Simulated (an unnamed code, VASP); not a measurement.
# CdSe in two plane-wave programs, part 2 of 2

Wanted: the spread between two codes on one cell, functional and k mesh.

VASP 6.6.1 and the unnamed code.

So far: Set-up; VASP: band structure, r2SCAN-EpsX.

## Step 3: unnamed code: band structure, r2SCAN-EpsX

Level of this step: the unnamed code beside VASP: Kohn-Sham DFT, plane waves, r2SCAN-EpsX (unnamed code).

The unnamed code runs on its default PAW (the set named soft_2) files.

The same cell, functional, mesh and smearing now go to the unnamed code, which takes its cutoff from its data sets.

Contents of input.yaml:

```yaml
crystal:
  lattice:
    - [0.0, 3.0702711986, 3.0702711986]
    - [3.0702711986, 0.0, 3.0702711986]
    - [3.0702711986, 3.0702711986, 0.0]
  atoms:
    - { symbol: Cd, position: [0.0, 0.0, 0.0] }
    - { symbol: Se, position: [0.75, 0.75, 0.75] }
hamiltonian:
  xc: { exchange: r2scan, correlation: r2scan, exx: { coeff: 0.111 } }
  pseudopotentials: { kind: paw }
kpoints:
  mp_grid: { grid: [4, 4, 4] }
  band_path:
    path:
      - [0.0, 0.0, 0.0]
      - [0.5, 0.0, 0.5]
      - [0.5, 0.2, 0.7]
      - [0.4, 0.35, 0.75]
      - [0.15, 0.15, 0.3]
      - [0.2, 0.2, 0.2]
      - [0.55, 0.4, 0.55]
      - [0.6, 0.25, 0.65]
      - [0.5, 0.25, 0.75]
      - [0.5, 0.5, 0.5]
      - [0.375, 0.375, 0.75]
      - [0.5, 0.0, 0.5]
    npoints: 1
scf:
  occupations: { method: gaussian, width: 0.02 }
  n_extra_bands: 7
output:
  forces: true
  stress: true
  eigenvalues: true
```

Run with:

```console
> dft run input.yaml --threads 4 --pin off --max-ram 9216MiB --backend cpu --events-out ev --progress --plain --runs-dir out
```

Numbers of over 12 decimals in the logs are rounded to 6 here.

Output:

```text
Warning: output.stress: scf.convergence.dr2_threshold = 1e-7 eV (the SCF's general default) is looser than the 2e-10 eV advised for a printed stress (1e-10 eV for each atom of the cell: 2). What an SCF threshold leaves in a stress goes as its square root, and in the free energy as the threshold itself, and one threshold admits the most on a small cell: [figures from the program's tests cut] Set scf.convergence.dr2_threshold to 2e-10 eV or tighter. The threshold is an SCF's pass mark: one that does not reach it within its budget of iterations ends unconverged, or closes short of it on a stop that the run arms, and scf.convergence.dr2_threshold's page says what that costs each kind of run
Warning: output.stress: scf.exx.energy_threshold = 1e-6 eV is looser than the 2e-8 eV advised for a stress under a hybrid functional (1e-8 eV for each atom of the cell: 2). Every SCF of the exchange loop can meet its threshold on dr2 while the loop round them stops early: no threshold on dr2 bounds what that leaves in the stress. Set scf.exx.energy_threshold to 2e-8 eV or tighter. The threshold is the loop's pass mark: a loop that does not reach it within its budget of cycles ends unconverged, and scf.exx.energy_threshold's page has the law
scf.n_extra_bands = 7 over 18 filled bands (N_el = 36.0): the run solves 25 bands
Engine: dft, x86_64-unknown-linux-gnu
Pseudopotentials: kind: paw
Pseudopotential: Cd, paw, valence charge 20, recommended cutoff 500 eV (meta_gga), Cd.paw
Pseudopotential: Se, paw, valence charge 16, recommended cutoff 500 eV (meta_gga), Se.paw
Functional definition: unnamed
  parameter a_1 = 0.111
  exchange = (1 - a_1)*r2scan_x + a_1*exact_x
  correlation = r2scan_c
Crystal: 2 atoms, lattice volume = 57.884 Å³
Basis set: ecut = 500 eV, 1459 PW (Γ), exchange–correlation on 128×128×128 points (64 copies of the dense FFT grid, shifted against one another)
Bands: 25, of which v1, the nominal top of the filled ones, is band 18 counted from 1 (17 counted from 0)
Symmetry: 24 space group operations
Space group: F-43m (ITA 216), of the structure as read, at distance tolerance 3.9e-5 Å
k-points: 8 of 64 (time reversal used)
Non-local potential: Cd, projectors of the file, l = 0: 3, l = 1: 2, l = 2: 2, l = 3: 1
Non-local potential: Se, projectors of the file, l = 0: 2, l = 1: 2, l = 2: 3, l = 3: 1
PAW form: soft (Blöchl's): semilocal exchange-correlation on the pseudo side does not see the compensation charge
PAW frozen core: Cd, regenerated for the run's functional, and the local potential with it (the file was generated under x = pbe(κ = 0.804, μ = 0.219515), c = pbe(β = 0.066725))
PAW frozen core: Se, regenerated for the run's functional, and the local potential with it (the file was generated under x = pbe(κ = 0.804, μ = 0.219515), c = pbe(β = 0.066725))
PAW one-centre angular grid: Cd, 590 points (default); XC on 160 Gauss nodes
PAW one-centre angular grid: Se, 590 points (default); XC on 160 Gauss nodes
Initial density: superposition of atomic densities (neutral atoms: chi_scale 0, normalization atom), corrected by the library's trained network
Initial wavefunctions: pseudopotential atomic-orbital guess
Functional: x = r2scan, c = r2scan; τ floored in thin density (d = 2e-4 eV/Å³), warm-up for x = 0.889 r2scan + 0.111 exact, c = r2scan; τ floored in thin density (d = 2e-4 eV/Å³)
SCF iter   1: F=—  HF=-13747.788672 eV  |F-HF|=—  |Δ(HF+E_count)|=         —  Δρ=5.50e-3  dr2=1.24e-2  dr2_τ=1.58e-2  ethr=1.77e-3  ⟨swp⟩=11.9  Hψ=895  notcnv=0
preconditioner: auto → none  [insulator: Δε(μ)=1.037 eV  Ē_g=15.123 eV  σ=0.020 eV  W_gap=1.00  n_scr=14 (ndim 8)  ℏωp=20.7 eV  f_vac=0.216  D(μ)=0.00/eV (n_scr^D=0)]
SCF iter   2: F=—  HF=-13747.795790 eV  |F-HF|=—  |Δ(HF+E_count)|=   7.12e-3  Δρ=2.58e-3  dr2=1.53e-3  dr2_τ=4.78e-4  ethr=3.45e-5  ⟨swp⟩=5.6  Hψ=547  notcnv=0  defer=4
SCF iter   3: F=—  HF=-13747.796684 eV  |F-HF|=—  |Δ(HF+E_count)|=   8.94e-4  Δρ=9.57e-4  dr2=2.73e-4  dr2_τ=3.77e-5  ethr=4.25e-6  ⟨swp⟩=2.9  Hψ=403  notcnv=0  defer=2
iter 4 solved again at ethr=4.72e-8 eV; its pass at ethr=7.58e-7 eV (dr2=1.70e-5 eV) is discarded
SCF iter   4: F=-13747.796804 eV  HF=-13747.796818 eV  |F-HF|=1.33e-5  |Δ(HF+E_count)|=   1.34e-4  Δρ=1.91e-4  dr2=1.69e-5  dr2_τ=7.56e-7  ethr=4.72e-8  ⟨swp⟩=3.8  Hψ=853  notcnv=0  defer=2
SCF 1 stopped early in 4 iterations: F = -13747.796804 eV  dr2 = 1.69e-5
  greatest PAW one-centre occupation: 1.001 electrons in one spin orbital (limit 2), on the Cd atom at site 0 (counted from 0), in its partial waves of l = 1
Initial density: handed on by an earlier stage of this run
Initial wavefunctions: those handed on with the density
Functional: x = 0.889 r2scan + 0.111 exact, c = r2scan; τ floored in thin density (d = 2e-4 eV/Å³)
Frozen-core exchange: fock
SCF iter   1: F=—  HF=-13747.402037 eV  |F-HF|=—  |Δ(HF+E_count)|=         —  Δρ=1.76e-3  dr2=1.27e-3  dr2_τ=1.63e-4  ethr=4.71e-7  ⟨swp⟩=8.0  Hψ=864  notcnv=0
preconditioner: auto → none  [insulator: Δε(μ)=1.617 eV  Ē_g=16.192 eV  σ=0.020 eV  W_gap=1.00  n_scr=14 (ndim 8)  ℏωp=20.7 eV  f_vac=0.216  D(μ)=0.00/eV (n_scr^D=0)]
SCF iter   2: F=—  HF=-13747.401655 eV  |F-HF|=—  |Δ(HF+E_count)|=   3.82e-4  Δρ=4.57e-4  dr2=7.93e-5  dr2_τ=1.99e-6  ethr=4.71e-7  ⟨swp⟩=4.0  Hψ=611  notcnv=0
SCF iter   3: F=—  HF=-13747.402220 eV  |F-HF|=—  |Δ(HF+E_count)|=   5.65e-4  Δρ=2.54e-4  dr2=1.86e-5  dr2_τ=6.64e-7  ethr=1.34e-7  ⟨swp⟩=4.2  Hψ=472  notcnv=0  defer=1
SCF iter   4: F=—  HF=-13747.402222 eV  |F-HF|=—  |Δ(HF+E_count)|=   2.59e-6  Δρ=7.48e-5  dr2=1.70e-6  dr2_τ=9.66e-8  ethr=5.06e-8  ⟨swp⟩=3.0  Hψ=374  notcnv=0
SCF iter   5: F=-13747.402223 eV  HF=-13747.402223 eV  |F-HF|=3.25e-8  |Δ(HF+E_count)|=   9.20e-7  Δρ=1.32e-5  dr2=4.08e-7  dr2_τ=4.52e-9  ethr=3.75e-9  ⟨swp⟩=3.6  Hψ=470  notcnv=0  defer=2
SCF 2 stopped early in 5 iterations: F = -13747.402223 eV  dr2 = 4.08e-7
  greatest PAW one-centre occupation: 1.002 electrons in one spin orbital (limit 2), on the Cd atom at site 0 (counted from 0), in its partial waves of l = 1
hybrid outer 1: dexx = +5.612e-4 eV, tail = 1.87e-6 eV
Frozen-core exchange: fock
SCF iter   1: F=—  HF=-13747.402242 eV  |F-HF|=—  |Δ(HF+E_count)|=         —  Δρ=1.98e-5  dr2=1.62e-7  dr2_τ=9.30e-9  ethr=2.60e-8  ⟨swp⟩=7.1  Hψ=490  notcnv=0
preconditioner: auto → none  [insulator: Δε(μ)=1.631 eV  Ē_g=16.172 eV  σ=0.020 eV  W_gap=1.00  n_scr=14 (ndim 8)  ℏωp=20.7 eV  f_vac=0.215  D(μ)=0.00/eV (n_scr^D=0)]
SCF iter   2: F=-13747.402242 eV  HF=-13747.402242 eV  |F-HF|=8.73e-11  |Δ(HF+E_count)|=   4.45e-9  Δρ=2.43e-6  dr2=5.98e-9  dr2_τ=5.58e-10  ethr=4.27e-10  ⟨swp⟩=3.8  Hψ=443  notcnv=0
SCF 3 converged in 2 iterations: F = -13747.402242 eV  dr2 = 5.98e-9
  Residual-converged pass: ⟨swp⟩=3.0  Hψ=449  notcnv=0  max |occ|·‖R‖ = 2.4e-6 eV (tolerance 2.4e-6 eV)  dr2=6.04e-9  dr2_τ=5.51e-10  dr2_onsite=6.43e-10  max |Δocc| = 0.0e0
hybrid outer 2: dexx = +3.745e-8 eV, tail = 1.46e-8 eV, Δε = 9.95e-4 eV (about 1.11e-4 eV left of the loop's levels)
NSCF: frozen V_eff on 12 k-points
hybrid SCF converged: 2 outer / 7 inner (+4 warm-up), last move |dexx| = 3.75e-8 eV, tail = 1.46e-8 eV
Stability not checked: this state was not tested for a lower state beside it, because the functional holds exact exchange (a hybrid, or Hartree-Fock), whose exchange loop this test does not read (fock_operator; see scf.lower_state_search)
Free energy (F): -13747.402242 eV
Frozen-core exchange: fock
Harris-Foulkes:  -13747.402242 eV  (|F-HF|=8.73e-11)
Internal energy: -13747.402242 eV  (E = F + TS)
E sigma→0 (E₀):  -13747.402242 eV
Fermi energy:    7.242581 eV
--- Per-component energies (eV) ---
  E_band       = -987.694995
  E_kinetic    = 624.458048
  E_local      = -6447.278336  (includes V_loc(G=0)·N_el)
  E_nonlocal   = -560.893532
  E_hartree    = 3064.740158
  E_xc         = -239.758730
  E_vxc        = -314.235316  (∫ρ·V_xc dr)
  E_exx        = -76.186639  (= α·E_x^exact, valence–valence)
  E_paw        = -5981.468202  (= ΣΔE_a)
  E_vpaw       = -286.114311  (= ΣTr[D̂ρ^β])
  E_aug_tail   = -0.000203  (compensation charges beyond the density's cutoff)
  E_vtau       = 19.258441  (kinetic-family band-sum trace: ∫τ·v_τ [+ j·A + Jᵃ·Aᵃ] dr)
  E_ewald      = -4128.286353
  E_core_change = -2.728454  (= ΣΔE_core)
  E_smearing   = -0.000000  (= −TS)
  E_closure    = 0.000000  (closes the sum)
  Σ components = -13747.402242   (vs F -13747.402242, Δ=0.00e0)
--- Forces (eV/Å), atoms counted from 1 ---
  atom   1  Cd    -0.00000000     0.00000000     0.00000000
  atom   2  Se     0.00000000    -0.00000000    -0.00000000
  max |Σ_I F_I| component: 1.02e-16 eV/Å
--- Stress (GPa, compression-positive) ---
       -0.309243       0.000000      -0.000000
       -0.000000      -0.309243       0.000000
       -0.000000       0.000000      -0.309243
  P = ⅓ Tr σ = -0.3092 GPa (-3.092 kbar)
--- Band table (eV; the first three rows and the last of 8) ---
  k-point 0: bands = [... 14 lower, -1.9029, 6.4269, 6.4269, 6.4269, 8.0580, 13.5897, 13.5897, 13.5897, ... 3 higher]
  k-point 1: bands = [... 14 lower, -1.9009, 3.7916, 6.0318, 6.0318, 9.7650, 13.4709, 14.0998, 14.0998, ... 3 higher]
  k-point 2: bands = [... 14 lower, -1.5984, 2.0235, 5.6847, 5.6847, 9.9010, 14.0335, 14.0335, 14.8482, ... 3 higher]
  k-point 7: bands = [... 14 lower, -1.4097, 2.4662, 4.1665, 4.2476, 12.5632, 12.5987, 14.1246, 15.0923, ... 3 higher]
```

It took 16 s on 4 threads of INTEL XEON PLATINUM 8581C at 2.30GHz (Emerald Rapids), shared host; peak memory 1.1 GiB; 58 s of CPU time.

In the SCF lines HF is the Harris–Foulkes energy and dr2 the Hartree energy of the density residual, in eV; the loop may stop once dr2 is under the threshold and the program's other checks hold. Hψ counts applications of the Hamiltonian.

## Step 4: Side by side

Known differences besides the PAW data sets themselves: exact exchange at q = 0 is treated differently, which shows on coarse meshes; VASP keeps PBE cores, the unnamed code makes them for the functional; the data sets hold 36 valence electrons in the unnamed code (default PAW (the set named soft_2) files) and 18 in VASP; the cutoff is 500 eV in the unnamed code and 400 eV in VASP; VASP takes a coarser grid for exact exchange (PRECFOCK = Fast). Total energies have different zeros and are not compared.

The two programs side by side:

```
                     quantity  unnamed  VASP  difference
gap over the path points (eV)   1.631  1.629      +0.002
```

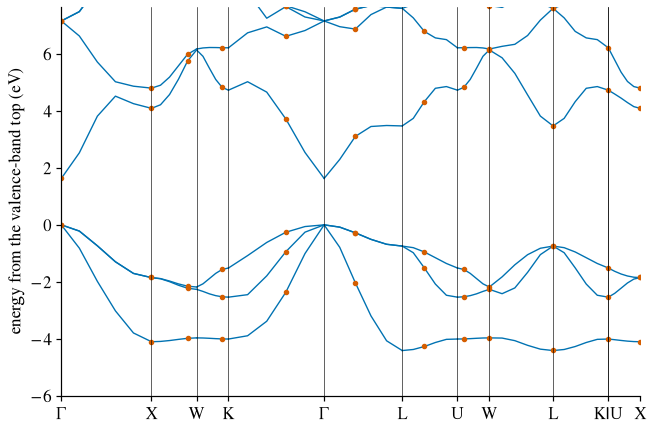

Bands from VASP (lines) and levels from the unnamed code (dots). Dots without a line are higher empty bands that the VASP plot leaves out.

Levels at points of the path, from each program's valence-band top (eV; 4 filled, then empty):

```
k (reciprocal lattice)                                  unnamed                                     VASP
     0.000 0.000 0.000      -8.33 0.00 0.00 0.00 1.63 7.16 7.16      -8.27 0.00 0.00 0.00 1.63 7.16 7.16
     0.500 0.000 0.500  -7.95 -4.10 -1.85 -1.85 4.09 4.80 10.27  -7.89 -4.10 -1.85 -1.85 4.09 4.80 10.30
     0.500 0.200 0.700   -7.85 -3.98 -2.22 -2.15 5.75 5.99 8.19   -7.79 -3.98 -2.22 -2.15 5.75 5.99 8.19
     0.400 0.350 0.750   -7.87 -4.00 -2.52 -1.56 4.83 6.21 9.15   -7.81 -4.00 -2.52 -1.57 4.83 6.22 9.16
     0.150 0.150 0.300   -8.31 -2.36 -0.94 -0.26 3.72 6.62 7.67   -8.25 -2.36 -0.94 -0.26 3.71 6.62 7.66
     0.200 0.200 0.200   -8.33 -2.03 -0.28 -0.28 3.10 6.87 7.58   -8.27 -2.04 -0.28 -0.28 3.10 6.87 7.57
     0.550 0.400 0.550   -7.98 -4.26 -1.51 -0.95 4.33 6.79 8.13   -7.92 -4.27 -1.51 -0.95 4.32 6.79 8.13
     0.600 0.250 0.650   -7.87 -4.00 -2.52 -1.56 4.83 6.21 9.15   -7.81 -4.00 -2.52 -1.57 4.83 6.22 9.16
     0.500 0.250 0.750   -7.84 -3.96 -2.26 -2.18 6.14 6.17 7.70   -7.78 -3.97 -2.26 -2.18 6.14 6.17 7.70
     0.500 0.500 0.500   -8.03 -4.40 -0.74 -0.74 3.47 7.61 7.61   -7.97 -4.41 -0.74 -0.74 3.47 7.60 7.60
```

Among the levels compared (up to four filled and three empty ones at each point), filled levels agree within 64 meV and empty ones within 30 meV.

## Step 5: Results

```json
{
  "difference in gap over the path points (band structure, r2SCAN-EpsX)": "0.0020 eV"
}
```

**Reading.** The difference in gap over the path points is 0.0020 eV (band structure, r2SCAN-EpsX), within the 0.08 eV picked in this series as the mark of a large difference. How closely two codes agree says nothing of how well the functional describes the real material.

[Lines on the potential files, build, host, timing and source positions are cut from VASP's logs without a mark.]

[Logs are printed without paths, hosts, clocks, repeated set-up lines and the standing remarks that a program may print on its own settings, such as how far it seeks lower states.]

[Hosts, paths, dates, database ids (printed as entryN), source tags and the programs' standing remarks are cut or masked in the printed files.]
